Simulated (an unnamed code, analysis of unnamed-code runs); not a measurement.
# Charge state −2 of O_i (6-fold void) in Na2WO4 (Fd-3m)

Aim: the structure, spin and electronic states of O_i (6-fold void) in Na2WO4 (Fd-3m) with charge −2. The model is a cell of 56 host atoms with 1 O put in.

Calculated with the unnamed code; plane-wave PAW DFT, PBEsol; relaxation and single points of a defect supercell at fixed charge in a uniform background.

## (1) Starting point

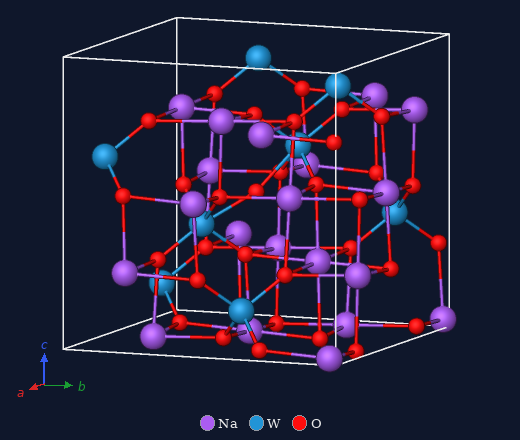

Start, viewed slightly off an axis; sodium purple, tungsten blue, oxygen red. Some periodic images of atoms are drawn too.

The cell holds 57 atoms: 16 Na, 8 W and 33 O. Cell: a = 9.109 Å, b = 9.109 Å, c = 9.109 Å, α = 90.0°, β = 90.0°, γ = 90.0°. It derives from Na2WO4 (space group Fd-3m). Nearest the centre at fractional (0.625, 0.398, 0.352): O57 at 0.00 Å, O31 at 1.99 Å, O52 at 1.99 Å, W19 at 1.99 Å, W24 at 1.99 Å, O39 at 2.20 Å, O53 at 2.20 Å, O35 at 2.39 Å. The cell carries charge −2.

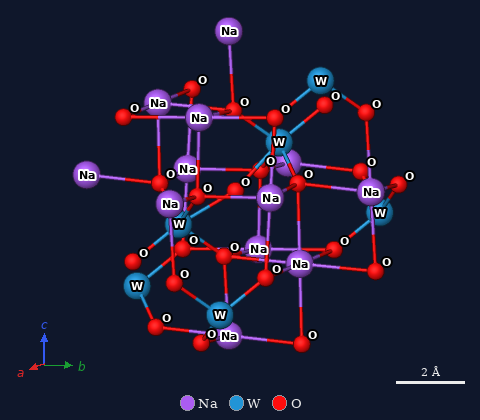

The atoms within 5 Å of the centre.

Known beforehand: the electronic dielectric constant, 2.86, and the static one, 6.10, from a response run on this crystal (DFPT, PBEsol) at that run's own cell.

The cell's shortest repeat is 9.1 Å.

## (2) Geometry, PBEsol

Each atom starts 0.05 Å or so off its site in a random direction: a symmetric start keeps its symmetry, and would miss off-centre moves and Jahn–Teller distortions. Forces are taken at the zone centre alone. The cell holds 2 electrons more than the neutral one, with a uniform background that keeps it neutral on the whole.

Contents of qm2.relax_smeared/input.yaml:

```yaml
crystal:
  lattice:
    - [9.10882359, 0.0, 0.0]
    - [0.0, 9.10882359, 0.0]
    - [0.0, 0.0, 9.10882359]
  atoms:
    - { symbol: Na, position: [0.125, 0.375, 0.375] }
    - { symbol: Na, position: [0.125, 0.875, 0.875] }
    - { symbol: Na, position: [0.625, 0.375, 0.875] }
    - { symbol: Na, position: [0.625, 0.875, 0.375] }
    - { symbol: Na, position: [0.375, 0.125, 0.375] }
    - { symbol: Na, position: [0.375, 0.625, 0.875] }
    - { symbol: Na, position: [0.875, 0.125, 0.875] }
    - { symbol: Na, position: [0.875, 0.625, 0.375] }
    - { symbol: Na, position: [0.375, 0.375, 0.125] }
    - { symbol: Na, position: [0.375, 0.875, 0.625] }
    - { symbol: Na, position: [0.875, 0.375, 0.625] }
    - { symbol: Na, position: [0.875, 0.875, 0.125] }
    - { symbol: Na, position: [0.125, 0.125, 0.125] }
    - { symbol: Na, position: [0.125, 0.625, 0.625] }
    - { symbol: Na, position: [0.625, 0.125, 0.625] }
    - { symbol: Na, position: [0.625, 0.625, 0.125] }
    - { symbol: W, position: [0.25, 0.25, 0.75] }
    - { symbol: W, position: [0.25, 0.75, 0.25] }
    - { symbol: W, position: [0.75, 0.25, 0.25] }
    - { symbol: W, position: [0.75, 0.75, 0.75] }
    - { symbol: W, position: [0.0, 0.0, 0.5] }
    - { symbol: W, position: [0.0, 0.5, 0.0] }
    - { symbol: W, position: [0.5, 0.0, 0.0] }
    - { symbol: W, position: [0.5, 0.5, 0.5] }
    - { symbol: O, position: [0.36327612, 0.13672388, 0.63672388] }
    - { symbol: O, position: [0.36327612, 0.63672388, 0.13672388] }
    - { symbol: O, position: [0.86327612, 0.13672388, 0.13672388] }
    - { symbol: O, position: [0.86327612, 0.63672388, 0.63672388] }
    - { symbol: O, position: [0.13672388, 0.36327612, 0.63672388] }
    - { symbol: O, position: [0.13672388, 0.86327612, 0.13672388] }
    - { symbol: O, position: [0.63672388, 0.36327612, 0.13672388] }
    - { symbol: O, position: [0.63672388, 0.86327612, 0.63672388] }
    - { symbol: O, position: [0.13672388, 0.13672388, 0.86327612] }
    - { symbol: O, position: [0.13672388, 0.63672388, 0.36327612] }
    - { symbol: O, position: [0.63672388, 0.13672388, 0.36327612] }
    - { symbol: O, position: [0.63672388, 0.63672388, 0.86327612] }
    - { symbol: O, position: [0.36327612, 0.36327612, 0.86327612] }
    - { symbol: O, position: [0.36327612, 0.86327612, 0.36327612] }
    - { symbol: O, position: [0.86327612, 0.36327612, 0.36327612] }
    - { symbol: O, position: [0.86327612, 0.86327612, 0.86327612] }
    - { symbol: O, position: [0.38672388, 0.11327612, 0.11327612] }
    - { symbol: O, position: [0.38672388, 0.61327612, 0.61327612] }
    - { symbol: O, position: [0.88672388, 0.11327612, 0.61327612] }
    - { symbol: O, position: [0.88672388, 0.61327612, 0.11327612] }
    - { symbol: O, position: [0.11327612, 0.38672388, 0.11327612] }
    - { symbol: O, position: [0.11327612, 0.88672388, 0.61327612] }
    - { symbol: O, position: [0.61327612, 0.38672388, 0.61327612] }
    - { symbol: O, position: [0.61327612, 0.88672388, 0.11327612] }
    - { symbol: O, position: [0.11327612, 0.11327612, 0.38672388] }
    - { symbol: O, position: [0.11327612, 0.61327612, 0.88672388] }
    - { symbol: O, position: [0.61327612, 0.11327612, 0.88672388] }
    - { symbol: O, position: [0.61327612, 0.61327612, 0.38672388] }
    - { symbol: O, position: [0.38672388, 0.38672388, 0.38672388] }
    - { symbol: O, position: [0.38672388, 0.88672388, 0.88672388] }
    - { symbol: O, position: [0.88672388, 0.38672388, 0.88672388] }
    - { symbol: O, position: [0.88672388, 0.88672388, 0.38672388] }
  supercell: [1, 1, 1]
  defects:
    - { interstitial: { symbol: O, position: [0.625, 0.398085, 0.351915] } }
total_charge: -2
basis:
  ecutwfc: 420
  xc_grid: 2
hamiltonian:
  xc: pbesol
  pseudopotentials: { kind: paw, paw: { folder: soft_1 }, xc_functional: pbe }
kpoints:
  mp_grid: { grid: [1, 1, 1] }
scf:
  occupations: { method: fermi_dirac, width: 0.01 }
  max_iter: 80
output:
  forces: true
  charged_corrections: { epsilon: 2.86, static_epsilon: 6.1 }
relax:
  f_tol: 0.01
  max_steps: 80
  random_displacement: { amplitude: 0.05, seed: 8671 }
checkpoint:
  write: "../qm2.relax_smeared.run"
  compress: false
  write_wavefunctions: true
  write_every: 100000
```

The run is started by

```sh
> dft run input.yaml --threads 4 --pin off --max-ram 11304MiB --backend cpu --events-out ev --progress --plain --runs-dir out
```

Numbers of over 12 decimals in the logs are rounded to 6 here.

Output:

```text
[... repeated set-up lines and file paths are left out, and long positions are rounded to six places ...]
Engine: dft, aarch64-unknown-linux-gnu
Pseudopotentials: kind: paw
Pseudopotential: Na, paw, valence charge 9, recommended cutoff 420 eV (normal), soft_1/Na.paw
Pseudopotential: W, paw, valence charge 14, recommended cutoff 420 eV (normal), soft_1/W.paw
Pseudopotential: O, paw, valence charge 6, recommended cutoff 420 eV (normal), soft_1/O.paw
Functional definition: PBEsol
  exchange = pbesol_x
  correlation = pbesol_c
Crystal: 57 atoms, lattice volume = 755.765 Å³
Basis set: ecut = 420 eV, 14771 PW (Γ), exchange–correlation on 128×128×128 points (8 copies of the dense FFT grid, shifted against one another)
Bands: 285, of which v1, the nominal top of the filled ones, is band 228 counted from 1 (227 counted from 0)
Symmetry: 1 space group operations
k-points: 1
Non-local potential: Na, projectors of the file, l = 0: 3, l = 1: 2, l = 2: 1
Non-local potential: W, projectors of the file, l = 0: 3, l = 1: 2, l = 2: 2, l = 3: 1
Non-local potential: O, projectors of the file, l = 0: 2, l = 1: 2, l = 2: 1
PAW form: soft (Blöchl's): semilocal exchange-correlation on the pseudo side does not see the compensation charge
PAW frozen core: Na, regenerated for the run's functional, and the local potential with it (the file was generated under x = pbe(κ = 0.804, μ = 0.219515), c = pbe(β = 0.066725))
PAW frozen core: W, regenerated for the run's functional, and the local potential with it (the file was generated under x = pbe(κ = 0.804, μ = 0.219515), c = pbe(β = 0.066725))
PAW frozen core: O, regenerated for the run's functional, and the local potential with it (the file was generated under x = pbe(κ = 0.804, μ = 0.219515), c = pbe(β = 0.066725))
PAW one-centre angular grid: Na, 110 points (default); XC on 64 Gauss nodes
PAW one-centre angular grid: W, 590 points (default); XC on 64 Gauss nodes
PAW one-centre angular grid: O, 110 points (default); XC on 64 Gauss nodes
Initial density: superposition of atomic densities (chi_scale 0.1, normalization cell, long waves kept (reshape's long-wave potential 0.28 eV rms))
Initial wavefunctions: pseudopotential atomic-orbital guess
Functional: x = pbesol(κ = 0.804, μ = 0.123457), c = pbesol(β = 0.046)
SCF iter   1: F=—  HF=-124238.060845 eV  |F-HF|=—  |Δ(HF+E_count)|=         —  Δρ=1.01e-1  dr2=1.38e2  ethr=3.10e-3  ⟨swp⟩=6.0  Hψ=995  notcnv=0
preconditioner: auto → Resta (q_TF=auto, 2.508 Å⁻¹)  ε∞=3.9  [insulator: Δε(μ)=0.445 eV  Ē_g=12.882 eV  σ=0.010 eV  W_gap=1.00  n_scr=202 (ndim 8)  ℏωp=21.9 eV  f_vac=0.000  D(μ)=0.00/eV (n_scr^D=0)  ε∞_Penn≈3.9]
SCF iter   2: F=—  HF=-124205.637152 eV  |F-HF|=—  |Δ(HF+E_count)|=    3.24e1  Δρ=7.09e-2  dr2=5.44e1  ethr=3.10e-3  ⟨swp⟩=3.0  Hψ=574  notcnv=0  defer=44
SCF iter   3: F=—  HF=-124200.912901 eV  |F-HF|=—  |Δ(HF+E_count)|=    4.72e0  Δρ=2.52e-2  dr2=6.45e0  ethr=3.10e-3  ⟨swp⟩=3.0  Hψ=519  notcnv=0  defer=44
SCF iter   4: F=—  HF=-124199.561880 eV  |F-HF|=—  |Δ(HF+E_count)|=    1.35e0  Δρ=4.63e-2  dr2=3.15e1  ethr=1.42e-3  ⟨swp⟩=3.0  Hψ=356  notcnv=0  defer=44  recentre
SCF iter   5: F=—  HF=-124199.020432 eV  |F-HF|=—  |Δ(HF+E_count)|=   5.41e-1  Δρ=1.03e-2  dr2=8.86e-1  ethr=1.42e-3  ⟨swp⟩=2.0  Hψ=330  notcnv=0  defer=44
SCF iter   6: F=—  HF=-124198.805874 eV  |F-HF|=—  |Δ(HF+E_count)|=   2.15e-1  Δρ=3.40e-3  dr2=1.33e-1  ethr=1.94e-4  ⟨swp⟩=3.0  Hψ=356  notcnv=0  defer=44
SCF iter   7: F=—  HF=-124198.796369 eV  |F-HF|=—  |Δ(HF+E_count)|=   9.50e-3  Δρ=1.35e-3  dr2=2.81e-2  ethr=2.91e-5  ⟨swp⟩=2.0  Hψ=341  notcnv=0  defer=44
SCF iter   8: F=—  HF=-124198.794939 eV  |F-HF|=—  |Δ(HF+E_count)|=   1.43e-3  Δρ=7.03e-4  dr2=8.01e-3  ethr=6.16e-6  ⟨swp⟩=2.0  Hψ=244  notcnv=0  defer=44
SCF iter   9: F=—  HF=-124198.794509 eV  |F-HF|=—  |Δ(HF+E_count)|=   4.30e-4  Δρ=3.83e-4  dr2=2.34e-3  ethr=1.76e-6  ⟨swp⟩=2.0  Hψ=242  notcnv=0  defer=44
SCF iter  10: F=—  HF=-124198.801585 eV  |F-HF|=—  |Δ(HF+E_count)|=   7.08e-3  Δρ=2.23e-4  dr2=7.83e-4  ethr=5.13e-7  ⟨swp⟩=1.0  Hψ=241  notcnv=0  defer=44
SCF iter  11: F=—  HF=-124198.801545 eV  |F-HF|=—  |Δ(HF+E_count)|=   3.96e-5  Δρ=1.10e-4  dr2=1.98e-4  ethr=1.72e-7  ⟨swp⟩=1.0  Hψ=241  notcnv=0  defer=44
SCF iter  12: F=—  HF=-124198.801532 eV  |F-HF|=—  |Δ(HF+E_count)|=   1.33e-5  Δρ=1.87e-5  dr2=2.99e-6  ethr=4.33e-8  ⟨swp⟩=2.0  Hψ=244  notcnv=0  defer=44
SCF iter  13: F=-124198.801532 eV  HF=-124198.801532 eV  |F-HF|=1.11e-7  |Δ(HF+E_count)|=   4.38e-8  Δρ=5.46e-6  dr2=1.69e-7  ethr=5.48e-10  ⟨swp⟩=4.0  Hψ=764  notcnv=0
SCF 1 converged in 13 iterations: F = -124198.801532 eV  dr2 = 1.69e-7
  greatest PAW one-centre occupation: 1.000 electrons in one spin orbital (limit 2), on the W atom at site 18 (counted from 0), in its partial waves of l = 0
relax step   1: F+E_penalty+E_count = -124198.80153206 eV  Δ(F+E_penalty+E_count) = +0.000e0 eV  max|allowed force component| = 6.508e0 eV/Å  Δτ_max = 0.0000 Å  (13 SCF iters, dr2 threshold 2.50e-6 eV, accepted)
[... the SCF cycles and remarks between the steps are left out from here to the last step ...]
relax step   2: F+E_penalty+E_count = -124203.52799981 eV  Δ(F+E_penalty+E_count) = -4.726e0 eV  max|allowed force component| = 2.561e0 eV/Å  Δτ_max = 0.1949 Å  (7 SCF iters, dr2 threshold 1.00e-4 eV, accepted)
relax step   3: F+E_penalty+E_count = -124204.68483289 eV  Δ(F+E_penalty+E_count) = -1.157e0 eV  max|allowed force component| = 4.917e-1 eV/Å  Δτ_max = 0.2000 Å  (7 SCF iters, dr2 threshold 1.00e-4 eV, accepted)
relax step   4: F+E_penalty+E_count = -124204.90173943 eV  Δ(F+E_penalty+E_count) = -2.169e-1 eV  max|allowed force component| = 8.460e-1 eV/Å  Δτ_max = 0.2000 Å  (7 SCF iters, dr2 threshold 1.51e-5 eV, accepted)
relax step   5: F+E_penalty+E_count = -124205.01104878 eV  Δ(F+E_penalty+E_count) = -1.093e-1 eV  max|allowed force component| = 1.680e-1 eV/Å  Δτ_max = 0.2000 Å  (6 SCF iters, dr2 threshold 4.47e-5 eV, accepted)
relax step   6: F+E_penalty+E_count = -124205.01314762 eV  Δ(F+E_penalty+E_count) = -2.099e-3 eV  max|allowed force component| = 2.054e-1 eV/Å  Δτ_max = 0.2000 Å  (9 SCF iters, dr2 threshold 1.76e-6 eV, accepted)
relax step   7: F+E_penalty+E_count = -124205.05484069 eV  Δ(F+E_penalty+E_count) = -4.169e-2 eV  max|allowed force component| = 1.797e-1 eV/Å  Δτ_max = 0.2000 Å  (8 SCF iters, dr2 threshold 2.64e-6 eV, accepted)
relax step   8: F+E_penalty+E_count = -124205.07297893 eV  Δ(F+E_penalty+E_count) = -1.814e-2 eV  max|allowed force component| = 7.061e-2 eV/Å  Δτ_max = 0.1279 Å  (7 SCF iters, dr2 threshold 2.47e-5 eV, accepted)
relax step   9: F+E_penalty+E_count = -124205.06868606 eV  Δ(F+E_penalty+E_count) = +4.293e-3 eV  max|allowed force component| = 9.480e-2 eV/Å  Δτ_max = 0.0993 Å  (7 SCF iters, dr2 threshold 7.70e-7 eV, rejected (line search))
relax step  10: F+E_penalty+E_count = -124205.07561577 eV  Δ(F+E_penalty+E_count) = -2.637e-3 eV  max|allowed force component| = 1.298e-2 eV/Å  Δτ_max = 0.0364 Å  (9 SCF iters, accepted)
SCF iter   1: F=—  HF=-124205.072142 eV  |F-HF|=—  |Δ(HF+E_count)|=         —  Δρ=5.82e-4  dr2=1.43e-3  ethr=2.80e-6  ⟨swp⟩=5.0  Hψ=669  notcnv=0  defer=41
SCF iter   2: F=—  HF=-124205.071877 eV  |F-HF|=—  |Δ(HF+E_count)|=   2.64e-4  Δρ=3.24e-4  dr2=4.54e-4  ethr=3.13e-7  ⟨swp⟩=2.0  Hψ=329  notcnv=0  defer=41
SCF iter   3: F=—  HF=-124205.071819 eV  |F-HF|=—  |Δ(HF+E_count)|=   5.86e-5  Δρ=2.36e-4  dr2=4.04e-4  ethr=9.95e-8  ⟨swp⟩=2.0  Hψ=462  notcnv=0  defer=41
SCF iter   4: F=—  HF=-124205.071748 eV  |F-HF|=—  |Δ(HF+E_count)|=   7.04e-5  Δρ=2.59e-5  dr2=3.20e-6  ethr=8.87e-8  ⟨swp⟩=2.0  Hψ=374  notcnv=0  defer=41
SCF iter   5: F=—  HF=-124205.075795 eV  |F-HF|=—  |Δ(HF+E_count)|=   4.05e-3  Δρ=2.14e-5  dr2=2.40e-6  ethr=7.02e-10  ⟨swp⟩=2.0  Hψ=464  notcnv=0  defer=41
SCF iter   6: F=—  HF=-124205.075795 eV  |F-HF|=—  |Δ(HF+E_count)|=   5.33e-7  Δρ=9.69e-6  dr2=3.85e-7  ethr=5.27e-10  ⟨swp⟩=2.0  Hψ=356  notcnv=0  defer=41
SCF iter   7: F=—  HF=-124205.075796 eV  |F-HF|=—  |Δ(HF+E_count)|=   5.64e-7  Δρ=4.34e-6  dr2=1.13e-7  ethr=2.19e-11  ⟨swp⟩=4.0  Hψ=836  notcnv=0
SCF iter   8: F=-124205.075796 eV  HF=-124205.075796 eV  |F-HF|=1.83e-8  |Δ(HF+E_count)|=   6.14e-8  Δρ=1.75e-6  dr2=2.21e-8  ethr=2.19e-11  ⟨swp⟩=3.0  Hψ=737  notcnv=0
SCF 11 converged in 8 iterations: F = -124205.075796 eV  dr2 = 2.21e-8
relax step  11: F+E_penalty+E_count = -124205.07579568 eV  Δ(F+E_penalty+E_count) = -1.799e-4 eV  max|allowed force component| = 2.345e-3 eV/Å  Δτ_max = 0.0118 Å  (8 SCF iters, accepted)
NSCF: frozen V_eff on 1 k-points
the band table was solved once a step of the walk had ended and its energy, with any forces and stress, was formed, with the checks that follow a solve (1036 applications of the Hamiltonian). They found nothing against the state; [...]
SCF converged after 8 iterations
Free energy (F): -124205.075796 eV
Harris-Foulkes:  -124205.075796 eV  (|F-HF|=1.83e-8)
Internal energy: -124205.075796 eV  (E = F + TS)
E sigma→0 (E₀):  -124205.075796 eV
Fermi energy:    7.746923 eV
--- Per-component energies (eV) ---
  E_band       = -5790.313023
  E_kinetic    = 10721.851766
  E_local      = -42392.189352  (includes V_loc(G=0)·N_el)
  E_nonlocal   = 6030.938154
  E_hartree    = 14871.459928
  E_xc         = -5043.679385
  E_vxc        = -5594.098694  (∫ρ·V_xc dr)
  E_paw        = -77321.778162  (= ΣΔE_a)
  E_vpaw       = -4299.760183  (= ΣTr[D̂ρ^β])
  E_aug_tail   = 0.027419  (compensation charges beyond the density's cutoff)
  E_ewald      = -31075.520627
  E_core_change = 3.814464  (= ΣΔE_core)
  E_smearing   = -0.000000  (= −TS)
  E_closure    = 0.000000  (closes the sum)
  E_deformation_potential = -28.529795  (in the stress; not in F)
  Σ components = -124205.075796   (vs F -124205.075796, Δ=0.00e0)
--- Forces (eV/Å), atoms counted from 1 ---
  atom   1  Na    -0.00013964    -0.00003147     0.00016407
  atom   2  Na    -0.00020667     0.00001853     0.00012523
  [... 13 atoms left out ...]
  atom  16  Na    -0.00034309     0.00018771     0.00007369
  [... 2 atoms left out ...]
  atom  19  W      0.00129911    -0.00076712    -0.00099132
  [... 4 atoms left out ...]
  atom  24  W     -0.00091005     0.00195576     0.00136221
  [... 6 atoms left out ...]
  atom  31  O     -0.00048179     0.00008600     0.00032612
  [... 3 atoms left out ...]
  atom  35  O     -0.00008400    -0.00002176    -0.00001998
  [... 3 atoms left out ...]
  atom  39  O     -0.00000820    -0.00073948    -0.00074382
  [... 7 atoms left out ...]
  atom  47  O     -0.00069924    -0.00002896     0.00112772
  [... 4 atoms left out ...]
  atom  52  O     -0.00137447     0.00099305    -0.00016548
  atom  53  O      0.00024383    -0.00034242    -0.00028780
  [... 3 atoms left out ...]
  atom  57  O      0.00234472    -0.00126773    -0.00040516
  max |Σ_I F_I| component: 2.65e-4 eV/Å
--- Charged-cell corrections in eV (Makov–Payne, q = -2.000 e, ε = 6.100) ---
  F (periodic)     = -124205.075796  (uncorrected; the corrections below are reported, never added to it)
  E_corr1          = +1.470600  (monopole, q²α_M/2εL)
  F Makov-Payne    = -124203.605196  (F + E_corr1; no measured alignment; for a localised charge, not one spread in a band: unchecked)
  no potential alignment in this run, which stands beside a crystal: run the host's input off dft write-host-input, and read the two finished runs by dft place-levels (neither reads a slab, a wire or a sheet, whose cell leaves a vacuum)
--- Band table (eV) ---
  k-point 0: bands = ["-68.6826", "-68.6422", "-68.6417", "-68.6347", [... 277 left out ...] "14.4026", "14.4912", "14.5444", "14.6171"]
--- Relaxed structure (11 steps of the walk, 10 accepted, 0 SCFs on fresh bases) ---
  F+E_penalty+E_count = -124205.07579568 eV   max|allowed force component| = 2.345e-3 eV/Å
  atoms:
    - { symbol: Na, position: [0.134190, 0.378566, 0.376200] }
    - { symbol: Na, position: [0.128849, 0.875479, 0.870352] }
    [... 13 atoms left out ...]
    - { symbol: Na, position: [0.621777, 0.609434, 0.142503] }
    [... 2 atoms left out ...]
    - { symbol: W, position: [0.743982, 0.264162, 0.255126] }
    [... 4 atoms left out ...]
    - { symbol: W, position: [0.508171, 0.496637, 0.490993] }
    [... 6 atoms left out ...]
    - { symbol: O, position: [0.641599, 0.337561, 0.099161] }
    [... 3 atoms left out ...]
    - { symbol: O, position: [0.633522, 0.141898, 0.365466] }
    [... 3 atoms left out ...]
    - { symbol: O, position: [0.899414, 0.338072, 0.357984] }
    [... 7 atoms left out ...]
    - { symbol: O, position: [0.612918, 0.387420, 0.622710] }
    [... 4 atoms left out ...]
    - { symbol: O, position: [0.566567, 0.679179, 0.433366] }
    - { symbol: O, position: [0.376051, 0.387478, 0.386588] }
    [... 3 atoms left out ...]
    - { symbol: O, position: [0.656558, 0.448882, 0.341662] }
```

It took 50 s on 4 threads of Arm Neoverse V1, shared host; peak memory 0.99 GiB.

The steps of the relaxation:

```csv
step,energy less that of the first step (eV),largest force component (eV/Å)
1,0.0000,6.5082
2,-4.7265,2.5607
3,-5.8833,0.4917
4,-6.1002,0.8460
5,-6.2095,0.1680
6,-6.2116,0.2054
7,-6.2533,0.1797
8,-6.2714,0.0706
9,-6.2672,0.0948
10,-6.2741,0.0130
11,-6.2743,0.0023
```

Relaxation step 9 was tried and not accepted.

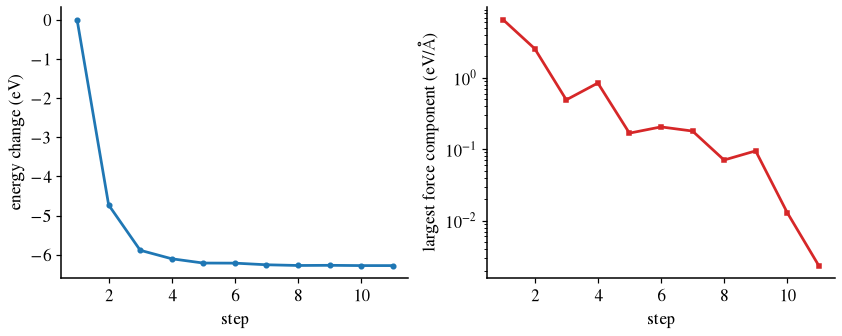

Energy and largest force along the relaxation.

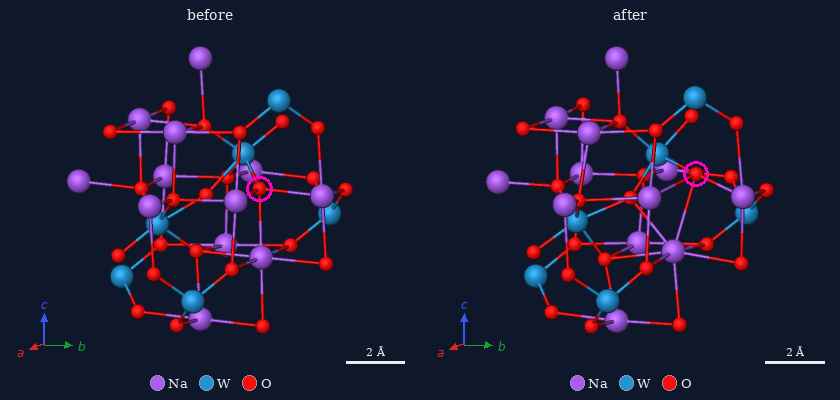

Before and after: the atoms that start within 5 Å of the centre. O52, which moves most, is ringed if it is among them.

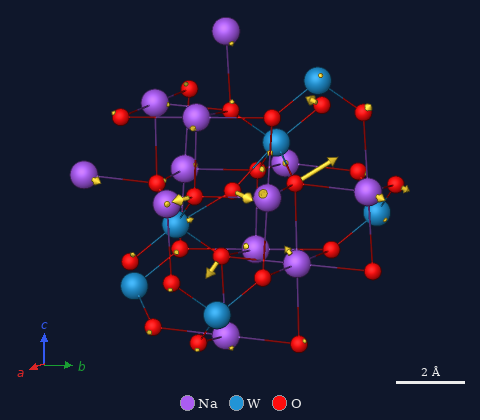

Displacements in the relaxation from the typed sites near the centre, exaggerated, the mean shift taken out; the longest in the cell stands for 0.85 Å.

The atoms that moved most (Å, from the sites as typed, ahead of the random displacement, the mean shift of all atoms taken out):

```csv
atom,dx,dy,dz,length
O52,-0.423,0.605,0.426,0.852
O57,0.290,0.468,-0.093,0.558
O31,0.047,-0.229,-0.341,0.414
Na10,0.172,-0.331,-0.174,0.411
O39,0.332,-0.224,-0.047,0.403
O42,-0.087,-0.279,0.083,0.304
Na4,0.059,0.206,-0.065,0.224
Na8,-0.173,-0.137,0.026,0.222
```

The largest force component ends at 0.0023 eV/Å, within the tolerance of 0.01 eV/Å. The energy fell by 6.27 eV, counted from the randomly displaced start.

Neighbours of O57 at the end:

```csv
atom,distance (Å)
W24,1.966
W19,2.022
Na16,2.352
Na8,2.353
O52,2.402
O31,2.434
O39,2.436
O53,2.647
O47,2.651
```

[end of part 1 of 2]

[Logs are printed without paths, hosts, clocks, repeated set-up lines and the standing remarks that a program may print on its own settings, such as how far it seeks lower states.]

[Hosts, paths, dates, database ids (printed as entryN), source tags and the programs' standing remarks are cut or masked in the printed files.]

[A defect's name tells the site on which it was built; relaxed atoms can leave that site.]

[For some hosts the program warned that the k-mesh of the response run may be too coarse for force constants and the static dielectric constant; such warnings are not shown here.]
